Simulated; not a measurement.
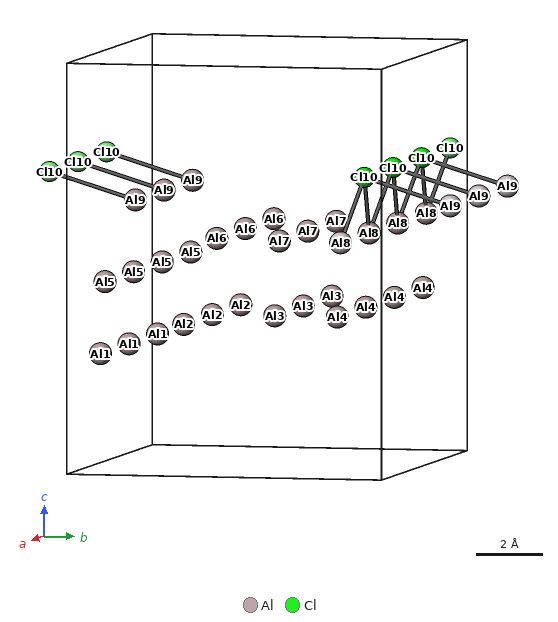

The starting structure (ball-and-stick view of the 3 × 1 repeat of the cell, with the vacuum cut short, seen slightly off an axis; neighbours outside the cell are drawn fainter; atoms are numbered from 1 in the order of the input).

## Geometry relaxation of Al₉Cl (part 1 of 2)

- system: Al₉Cl (slab, 10 atoms in the cell)
- method: DFT PBE, scalar-relativistic, plane waves, PAW, PAW set soft_1, no spin polarisation

The structure derives from a Materials Project entry. The input holds or restrains some coordinates. Figures and captions count atoms from 1; the log counts them from 0 in places.

**Log**
```
Engine: dft, aarch64-unknown-linux-gnu
Pseudopotentials: kind: paw
Pseudopotential: Al, paw, valence charge 3, recommended cutoff 420 eV (normal), [file]
Pseudopotential: Cl, paw, valence charge 7, recommended cutoff 420 eV (normal), [file]
Functional definition: PBE
  parameter kappa = 0.804
  parameter beta = 0.06672455060314922
  exchange = pbe_x(kappa = kappa, mu = beta*pi^2/3)
  correlation = pbe_c(beta = beta)
Crystal: 10 atoms, lattice volume = 561.711 Å³
Basis set: ecut = 420 eV, 10991 PW (Γ), exchange–correlation on 40×144×288 points (8 copies of the dense FFT grid, shifted against one another)
Bands: 27, of which v1, the nominal top of the filled ones, is band 17 counted from 1 (16 counted from 0)
Symmetry: 1 space group operations
Space group: P1 (ITA 1), of the structure as read, at distance tolerance 8.3e-5 Å
k-points: 14 of 27 (time reversal used)
Non-local potential: Al, projectors of the file, l = 0: 2, l = 1: 2, l = 2: 1
Non-local potential: Cl, projectors of the file, l = 0: 2, l = 1: 2, l = 2: 1
PAW form: soft (Blöchl's): semilocal exchange-correlation on the pseudo side does not see the compensation charge
PAW one-centre angular grid: Al, 110 points (default); XC on 64 Gauss nodes
PAW one-centre angular grid: Cl, 110 points (default); XC on 64 Gauss nodes
Initial density: superposition of atomic densities (neutral atoms: chi_scale 0, normalization atom)
Initial wavefunctions: pseudopotential atomic-orbital guess
Functional: x = pbe(κ = 0.804, μ = 0.2195149727645171), c = pbe(β = 0.06672455060314922)
SCF iter   1: F=—  HF=-5916.452435 eV  |F-HF|=—  |Δ(HF+E_count)|=         —  Δρ=1.62e-2  dr2=7.11e0  ethr=3.10e-3  p=-0.000 e·Å  D=-2.81e-8 V/Å  ΔV_dip=0.00 eV  dr2_dipole=1.95e-2  V_vac-E_F(+/−)=6.16/6.16 eV  ⟨swp⟩=10.0  Hψ=2662  notcnv=0
efield: sawtooth ramp at fractional position 0.8176 (placed from the atoms, in the widest stretch of the axis that holds none; the zero of the levels goes with the place), width 0.0400; the density the first Hamiltonian is built on has a dipole p = -0.000 e·Å; the dipole correction subtracts the counter field D = -2.81e-8 V/Å, which shifts the + side's vacuum level by +0.00 eV against the − side's; the planar-averaged density in the ramp window peaks in size at 2.0e-7 e/Å³
preconditioner: auto → LDOS  [metal: Δε(μ)=0.032 eV  Ē_g=6.480 eV  σ=0.100 eV  W_gap=0.18  n_scr=46 (ndim 8)  ℏωp=8.9 eV  f_vac=0.541  D(μ)=6.73/eV (n_scr^D=36)  β→1.0]
SCF iter   2: F=—  HF=-5915.044727 eV  |F-HF|=—  |Δ(HF+E_count)|=    1.41e0  Δρ=9.23e-3  dr2=8.63e-1  ethr=3.10e-3  p=0.075 e·Å  D=2.42e-2 V/Å  ΔV_dip=-0.49 eV  dr2_dipole=7.99e-6  V_vac-E_F(+/−)=3.79/4.28 eV  ⟨swp⟩=4.1  Hψ=1078  notcnv=0  defer=49
SCF iter   3: F=—  HF=-5914.996339 eV  |F-HF|=—  |Δ(HF+E_count)|=   4.84e-2  Δρ=3.22e-3  dr2=1.74e-1  ethr=2.54e-3  p=0.003 e·Å  D=1.07e-3 V/Å  ΔV_dip=-0.02 eV  dr2_dipole=1.40e-3  V_vac-E_F(+/−)=4.40/4.42 eV  ⟨swp⟩=2.5  Hψ=673  notcnv=0  defer=49
SCF iter   4: F=—  HF=-5914.962362 eV  |F-HF|=—  |Δ(HF+E_count)|=   3.40e-2  Δρ=7.52e-4  dr2=1.30e-2  ethr=5.13e-4  p=0.024 e·Å  D=7.75e-3 V/Å  ΔV_dip=-0.16 eV  dr2_dipole=2.45e-4  V_vac-E_F(+/−)=4.13/4.29 eV  ⟨swp⟩=2.3  Hψ=680  notcnv=0  defer=52
SCF iter   5: F=—  HF=-5914.960115 eV  |F-HF|=—  |Δ(HF+E_count)|=   2.25e-3  Δρ=1.74e-4  dr2=5.78e-4  ethr=3.83e-5  p=0.019 e·Å  D=6.27e-3 V/Å  ΔV_dip=-0.13 eV  dr2_dipole=9.45e-6  V_vac-E_F(+/−)=4.09/4.22 eV  ⟨swp⟩=2.1  Hψ=601  notcnv=0  defer=52
SCF iter   6: F=—  HF=-5914.960273 eV  |F-HF|=—  |Δ(HF+E_count)|=   1.58e-4  Δρ=6.03e-5  dr2=6.01e-5  ethr=1.70e-6  p=0.019 e·Å  D=6.13e-3 V/Å  ΔV_dip=-0.12 eV  dr2_dipole=3.01e-8  V_vac-E_F(+/−)=4.07/4.20 eV  ⟨swp⟩=2.6  Hψ=605  notcnv=0  defer=52
SCF iter   7: F=-5914.960277 eV  HF=-5914.960279 eV  |F-HF|=1.53e-6  |Δ(HF+E_count)|=   6.09e-6  Δρ=2.10e-5  dr2=6.16e-6  ethr=4.60e-8  p=0.019 e·Å  D=6.15e-3 V/Å  ΔV_dip=-0.12 eV  dr2_dipole=6.44e-7  V_vac-E_F(+/−)=4.07/4.19 eV  ⟨swp⟩=22.1  Hψ=3030  notcnv=0
SCF 1 converged in 7 iterations: F = -5914.960277 eV  dr2 = 6.16e-6
  greatest PAW one-centre occupation: 0.913 electrons in one spin orbital (limit 2), on the Cl atom at site 9 (counted from 0), in its partial waves of l = 0
relax step   1: F+E_penalty+E_count = -5914.96027729 eV  Δ(F+E_penalty+E_count) = +0.000e0 eV  max|allowed force component| = 1.807e0 eV/Å  Δτ_max = 0.0000 Å  (7 SCF iters, dr2 threshold 1.56e-5 eV, accepted)
Initial density: handed on by an earlier stage of this run
Initial wavefunctions: those handed on with the density
iter 1 solved again at ethr=2.32e-4 eV; its pass at ethr=3.10e-3 eV (dr2=7.90e-2 eV) is discarded
SCF iter   1: F=—  HF=-5915.108368 eV  |F-HF|=—  |Δ(HF+E_count)|=         —  Δρ=2.01e-3  dr2=8.29e-2  ethr=2.32e-4  p=0.019 e·Å  D=6.15e-3 V/Å  ΔV_dip=-0.12 eV  dr2_dipole=1.82e-2  V_vac-E_F(+/−)=4.09/4.21 eV  ⟨swp⟩=1.5  Hψ=1401  notcnv=0  defer=51
efield: sawtooth ramp at fractional position 0.8176 (handed on by an earlier solve), width 0.0400; the density the first Hamiltonian is built on has a dipole p = 0.019 e·Å; the dipole correction subtracts the counter field D = 6.15e-3 V/Å, which shifts the + side's vacuum level by -0.12 eV against the − side's; the planar-averaged density in the ramp window peaks in size at 4.2e-7 e/Å³
preconditioner: auto → LDOS  [metal: Δε(μ)=0.071 eV  Ē_g=6.280 eV  σ=0.100 eV  W_gap=0.38  n_scr=46 (ndim 8)  ℏωp=8.9 eV  f_vac=0.562  D(μ)=4.66/eV (n_scr^D=20)  β→1.0]
SCF iter   2: F=—  HF=-5915.099706 eV  |F-HF|=—  |Δ(HF+E_count)|=   8.66e-3  Δρ=1.68e-3  dr2=3.05e-2  ethr=2.32e-4  p=-0.016 e·Å  D=-5.25e-3 V/Å  ΔV_dip=0.11 eV  dr2_dipole=1.71e-3  V_vac-E_F(+/−)=4.29/4.18 eV  ⟨swp⟩=2.6  Hψ=605  notcnv=0  defer=51
SCF iter   3: F=—  HF=-5915.091803 eV  |F-HF|=—  |Δ(HF+E_count)|=   7.90e-3  Δρ=4.03e-4  dr2=2.18e-3  ethr=8.96e-5  p=-0.003 e·Å  D=-1.10e-3 V/Å  ΔV_dip=0.02 eV  dr2_dipole=1.97e-4  V_vac-E_F(+/−)=4.21/4.19 eV  ⟨swp⟩=2.9  Hψ=783  notcnv=0  defer=51
SCF iter   4: F=—  HF=-5915.091257 eV  |F-HF|=—  |Δ(HF+E_count)|=   5.46e-4  Δρ=5.86e-5  dr2=6.60e-5  ethr=6.41e-6  p=-0.007 e·Å  D=-2.40e-3 V/Å  ΔV_dip=0.05 eV  dr2_dipole=6.87e-6  V_vac-E_F(+/−)=4.24/4.19 eV  ⟨swp⟩=2.7  Hψ=627  notcnv=0  defer=51
SCF iter   5: F=-5915.091255 eV  HF=-5915.091256 eV  |F-HF|=1.50e-6  |Δ(HF+E_count)|=   6.18e-7  Δρ=1.85e-5  dr2=4.37e-6  ethr=1.94e-7  p=-0.008 e·Å  D=-2.71e-3 V/Å  ΔV_dip=0.05 eV  dr2_dipole=3.75e-7  V_vac-E_F(+/−)=4.25/4.19 eV  ⟨swp⟩=18.0  Hψ=2737  notcnv=0
SCF 2 converged in 5 iterations: F = -5915.091255 eV  dr2 = 4.37e-6
relax step   2: F+E_penalty+E_count = -5915.09125467 eV  Δ(F+E_penalty+E_count) = -1.310e-1 eV  max|allowed force component| = 7.781e-1 eV/Å  Δτ_max = 0.1034 Å  (5 SCF iters, dr2 threshold 1.00e-4 eV, accepted)
SCF iter   1: F=—  HF=-5915.140402 eV  |F-HF|=—  |Δ(HF+E_count)|=         —  Δρ=1.61e-3  dr2=5.89e-2  ethr=1.68e-3  p=-0.008 e·Å  D=-2.71e-3 V/Å  ΔV_dip=0.05 eV  dr2_dipole=1.33e-2  V_vac-E_F(+/−)=4.26/4.21 eV  ⟨swp⟩=2.8  Hψ=887  notcnv=0  defer=51
efield: sawtooth ramp at fractional position 0.8176 (handed on by an earlier solve), width 0.0400; the density the first Hamiltonian is built on has a dipole p = -0.008 e·Å; the dipole correction subtracts the counter field D = -2.71e-3 V/Å, which shifts the + side's vacuum level by +0.05 eV against the − side's; the planar-averaged density in the ramp window peaks in size at 2.8e-7 e/Å³
preconditioner: auto → LDOS  [metal: Δε(μ)=0.049 eV  Ē_g=6.207 eV  σ=0.100 eV  W_gap=0.27  n_scr=46 (ndim 8)  ℏωp=8.9 eV  f_vac=0.561  D(μ)=4.63/eV (n_scr^D=20)  β→1.0]
SCF iter   2: F=—  HF=-5915.134738 eV  |F-HF|=—  |Δ(HF+E_count)|=   5.66e-3  Δρ=1.38e-3  dr2=2.08e-2  ethr=1.73e-4  p=-0.040 e·Å  D=-1.30e-2 V/Å  ΔV_dip=0.26 eV  dr2_dipole=9.58e-4  V_vac-E_F(+/−)=4.45/4.19 eV  ⟨swp⟩=2.3  Hψ=730  notcnv=0  defer=51
SCF iter   3: F=—  HF=-5915.129584 eV  |F-HF|=—  |Δ(HF+E_count)|=   5.15e-3  Δρ=3.63e-4  dr2=1.77e-3  ethr=6.11e-5  p=-0.029 e·Å  D=-9.45e-3 V/Å  ΔV_dip=0.19 eV  dr2_dipole=1.63e-4  V_vac-E_F(+/−)=4.38/4.19 eV  ⟨swp⟩=3.0  Hψ=635  notcnv=0  defer=51
SCF iter   4: F=—  HF=-5915.129131 eV  |F-HF|=—  |Δ(HF+E_count)|=   4.53e-4  Δρ=5.32e-5  dr2=4.57e-5  ethr=5.21e-6  p=-0.033 e·Å  D=-1.06e-2 V/Å  ΔV_dip=0.22 eV  dr2_dipole=4.79e-6  V_vac-E_F(+/−)=4.41/4.19 eV  ⟨swp⟩=2.9  Hψ=665  notcnv=0  defer=51
SCF iter   5: F=-5915.129136 eV  HF=-5915.129137 eV  |F-HF|=1.16e-6  |Δ(HF+E_count)|=   6.02e-6  Δρ=1.68e-5  dr2=3.40e-6  ethr=1.11e-7  p=-0.034 e·Å  D=-1.08e-2 V/Å  ΔV_dip=0.22 eV  dr2_dipole=2.84e-7  V_vac-E_F(+/−)=4.41/4.19 eV  ⟨swp⟩=16.8  Hψ=2602  notcnv=0
SCF 3 converged in 5 iterations: F = -5915.129136 eV  dr2 = 3.40e-6
  greatest PAW one-centre occupation: 0.912 electrons in one spin orbital (limit 2), on the Cl atom at site 9 (counted from 0), in its partial waves of l = 0
relax step   3: F+E_penalty+E_count = -5915.12913551 eV  Δ(F+E_penalty+E_count) = -3.788e-2 eV  max|allowed force component| = 1.328e-1 eV/Å  Δτ_max = 0.0857 Å  (5 SCF iters, dr2 threshold 3.78e-5 eV, accepted)
SCF iter   1: F=—  HF=-5915.131178 eV  |F-HF|=—  |Δ(HF+E_count)|=         —  Δρ=4.07e-4  dr2=4.04e-3  ethr=1.16e-4  p=-0.034 e·Å  D=-1.08e-2 V/Å  ΔV_dip=0.22 eV  dr2_dipole=9.51e-4  V_vac-E_F(+/−)=4.42/4.20 eV  ⟨swp⟩=2.0  Hψ=820  notcnv=0  defer=49
efield: sawtooth ramp at fractional position 0.8176 (handed on by an earlier solve), width 0.0400; the density the first Hamiltonian is built on has a dipole p = -0.034 e·Å; the dipole correction subtracts the counter field D = -1.08e-2 V/Å, which shifts the + side's vacuum level by +0.22 eV against the − side's; the planar-averaged density in the ramp window peaks in size at 2.3e-7 e/Å³
preconditioner: auto → LDOS  [metal: Δε(μ)=0.063 eV  Ē_g=6.169 eV  σ=0.100 eV  W_gap=0.34  n_scr=46 (ndim 8)  ℏωp=8.9 eV  f_vac=0.561  D(μ)=4.48/eV (n_scr^D=20)  β→1.0]
SCF iter   2: F=—  HF=-5915.130798 eV  |F-HF|=—  |Δ(HF+E_count)|=   3.80e-4  Δρ=3.54e-4  dr2=1.42e-3  ethr=1.19e-5  p=-0.043 e·Å  D=-1.37e-2 V/Å  ΔV_dip=0.28 eV  dr2_dipole=9.66e-5  V_vac-E_F(+/−)=4.47/4.19 eV  ⟨swp⟩=2.0  Hψ=705  notcnv=0  defer=49
SCF iter   3: F=—  HF=-5915.130454 eV  |F-HF|=—  |Δ(HF+E_count)|=   3.45e-4  Δρ=9.27e-5  dr2=1.14e-4  ethr=4.18e-6  p=-0.039 e·Å  D=-1.27e-2 V/Å  ΔV_dip=0.26 eV  dr2_dipole=9.00e-6  V_vac-E_F(+/−)=4.45/4.19 eV  ⟨swp⟩=3.1  Hψ=637  notcnv=0  defer=49
SCF iter   4: F=—  HF=-5915.130502 eV  |F-HF|=—  |Δ(HF+E_count)|=   4.81e-5  Δρ=1.32e-5  dr2=2.73e-6  ethr=3.35e-7  p=-0.040 e·Å  D=-1.30e-2 V/Å  ΔV_dip=0.26 eV  dr2_dipole=1.87e-7  V_vac-E_F(+/−)=4.46/4.19 eV  ⟨swp⟩=3.1  Hψ=676  notcnv=0  defer=49
SCF iter   5: F=-5915.130503 eV  HF=-5915.130503 eV  |F-HF|=4.40e-9  |Δ(HF+E_count)|=   7.48e-7  Δρ=4.42e-6  dr2=2.47e-7  ethr=3.24e-9  p=-0.040 e·Å  D=-1.30e-2 V/Å  ΔV_dip=0.26 eV  dr2_dipole=1.58e-8  V_vac-E_F(+/−)=4.46/4.19 eV  ⟨swp⟩=13.8  Hψ=2270  notcnv=0
SCF 4 converged in 5 iterations: F = -5915.130503 eV  dr2 = 2.47e-7
relax step   4: F+E_penalty+E_count = -5915.13050269 eV  Δ(F+E_penalty+E_count) = -1.367e-3 eV  max|allowed force component| = 8.291e-3 eV/Å  Δτ_max = 0.0221 Å  (5 SCF iters, dr2 threshold 1.10e-6 eV, accepted)
iter 1 solved again at ethr=7.49e-10 eV; its pass at ethr=3.10e-3 eV (dr2=2.55e-7 eV) is discarded
SCF iter   1: F=—  HF=-5915.130449 eV  |F-HF|=—  |Δ(HF+E_count)|=         —  Δρ=4.52e-6  dr2=2.55e-7  ethr=7.49e-10  p=-0.040 e·Å  D=-1.30e-2 V/Å  ΔV_dip=0.26 eV  dr2_dipole=1.73e-8  V_vac-E_F(+/−)=4.46/4.19 eV  ⟨swp⟩=1.0  Hψ=1092  notcnv=0
efield: sawtooth ramp at fractional position 0.8176 (handed on by an earlier solve), width 0.0400; the density the first Hamiltonian is built on has a dipole p = -0.040 e·Å; the dipole correction subtracts the counter field D = -1.30e-2 V/Å, which shifts the + side's vacuum level by +0.26 eV against the − side's; the planar-averaged density in the ramp window peaks in size at 2.2e-7 e/Å³
preconditioner: auto → LDOS  [metal: Δε(μ)=0.071 eV  Ē_g=6.162 eV  σ=0.100 eV  W_gap=0.38  n_scr=46 (ndim 8)  ℏωp=8.9 eV  f_vac=0.561  D(μ)=4.42/eV (n_scr^D=20)  β→1.0]
SCF iter   2: F=—  HF=-5915.130503 eV  |F-HF|=—  |Δ(HF+E_count)|=   5.39e-5  Δρ=3.21e-6  dr2=1.46e-7  ethr=7.49e-10  p=-0.040 e·Å  D=-1.30e-2 V/Å  ΔV_dip=0.26 eV  dr2_dipole=5.45e-9  V_vac-E_F(+/−)=4.46/4.19 eV  ⟨swp⟩=2.0  Hψ=566  notcnv=0
SCF iter   3: F=-5915.130503 eV  HF=-5915.130503 eV  |F-HF|=9.28e-9  |Δ(HF+E_count)|=   5.91e-9  Δρ=9.94e-7  dr2=1.04e-8  ethr=2.94e-10  p=-0.040 e·Å  D=-1.30e-2 V/Å  ΔV_dip=0.26 eV  dr2_dipole=1.94e-10  V_vac-E_F(+/−)=4.46/4.19 eV  ⟨swp⟩=6.7  Hψ=1514  notcnv=0
SCF 5 converged in 3 iterations: F = -5915.130503 eV  dr2 = 1.04e-8
relax step   5: F+E_penalty+E_count = -5915.13050283 eV  Δ(F+E_penalty+E_count) = -1.360e-7 eV  max|allowed force component| = 8.235e-3 eV/Å  Δτ_max = 0.0000 Å  (3 SCF iters, accepted)
```

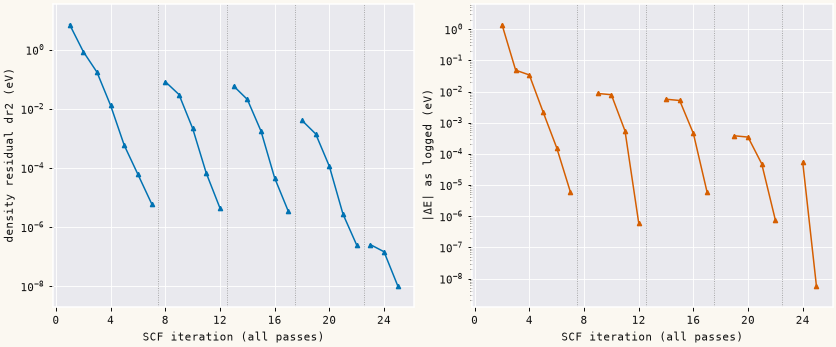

Convergence of the self-consistent field: density residual dr2 and size of the energy change against the SCF iteration. The dotted lines part the SCF passes of the relaxation: geometry steps, rejected trials and re-solves on a re-selected basis. The 5 passes take 3 to 7 iterations each, 25 in all.

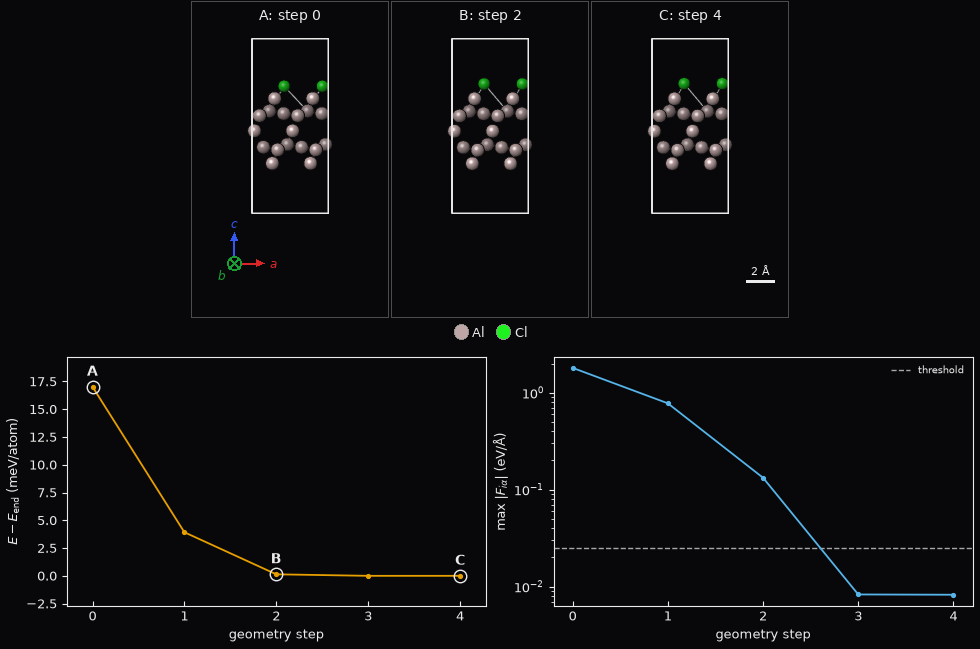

Frames of the restrained relaxation (ball-and-stick view of the 2 × 1 repeat of the cell, with the vacuum cut short, along the b axis) above the curves, on which the letters mark them (the first geometry is step 0 here and step 1 in the log).

The PBE relaxation behind this (10 atoms in its input) needed 3.4 min (wall time) on one thread of Arm Neoverse N1, with a peak memory of 0.61 GiB. The command was `dft run input.yaml --threads 1 --pin off --max-ram 3072MiB --backend cpu --events-out ev --progress --plain --runs-dir out`. The host was shared, so the time is rough. The program was a development build.
